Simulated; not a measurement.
Consider BW2.

Input file:

```
crystal:
  lattice:
    - [-2.6199613784, 2.6199613784, 2.3970026651]
    - [2.6199613784, -2.6199613784, 2.3970026651]
    - [2.6199613784, 2.6199613784, -2.3970026651]
  atoms:
    - { symbol: B, position: [0.25, 0.25, 0.0] }
    - { symbol: B, position: [0.75, 0.75, 0.0] }
    - { symbol: W, position: [0.6699250788, 0.1699250788, 0.8398501576] }
    - { symbol: W, position: [0.1699250788, 0.3300749212, 0.5] }
    - { symbol: W, position: [0.3300749212, 0.8300749212, 0.1601498424] }
    - { symbol: W, position: [0.8300749212, 0.6699250788, 0.5] }
basis:
  ecutwfc: 520.0
kpoints:
  mp_grid: { grid: [12, 12, 12] }
hamiltonian:
  xc: pbesol
scf:
  occupations: { method: gaussian, width: 0.15 }
output:
  forces: true
  stress: true
  eigenvalues: true
  write_density: true
  write_potential: true
  elf: true
  volumetric_format: npy
```

Run with:

```sh
dft run input.yaml --threads 4 --pin off --max-ram 8192MiB --backend cpu --events-out ev --progress --plain --runs-dir out
```

Below, planes, directions and counts refer to the conventional cell (a = 5.24 Å, b = 5.24 Å, c = 4.79 Å, α = 90.00°, β = 90.00°, γ = 90.00°).

Space group I4/mcm; computed pressure about 44 GPa in this cell.

Level of theory: DFT PBEsol, scalar-relativistic, plane waves, PAW.

**Predict the valence pseudo-density and electron localisation function between the atoms.**

W–W (2.52 Å): the density is about 0.62 e/Å³ at the midpoint; the ELF is about 0.40 at the midpoint.
W–W (2.75 Å): ρ is about 0.42 e/Å³ halfway; the ELF is about 0.35 at the midpoint.

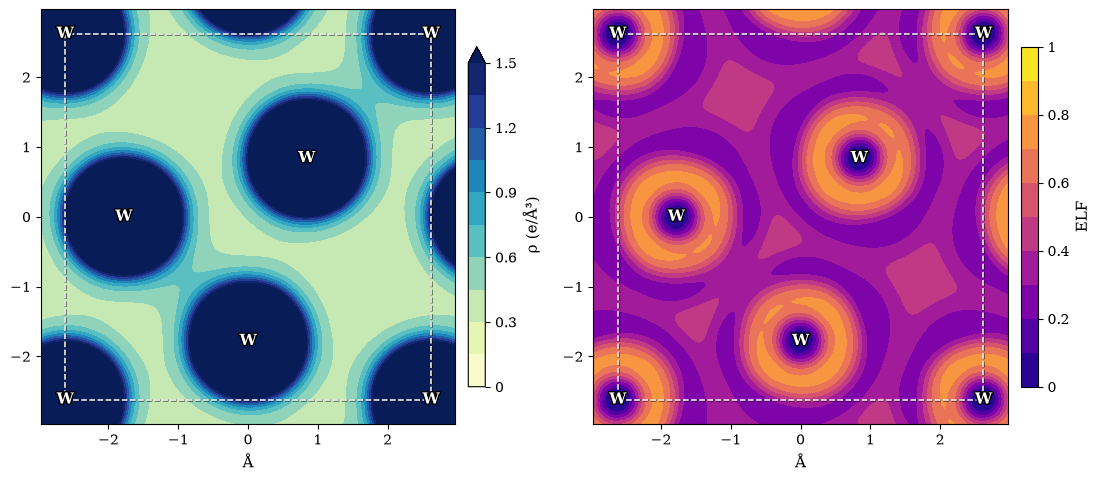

Computed valence pseudo-density and electron localisation function on the (001) plane of the conventional cell, in this order. 

Core electrons are frozen (PAW), and the valence fields are smoothed inside the atomic spheres.

Cost: the PBEsol single point behind this (6 atoms in its input) needed 7.8 s of wall time on 4 threads of Arm Neoverse V2, with a peak memory of 0.67 GiB. The host was shared with other jobs. The program was a development build.
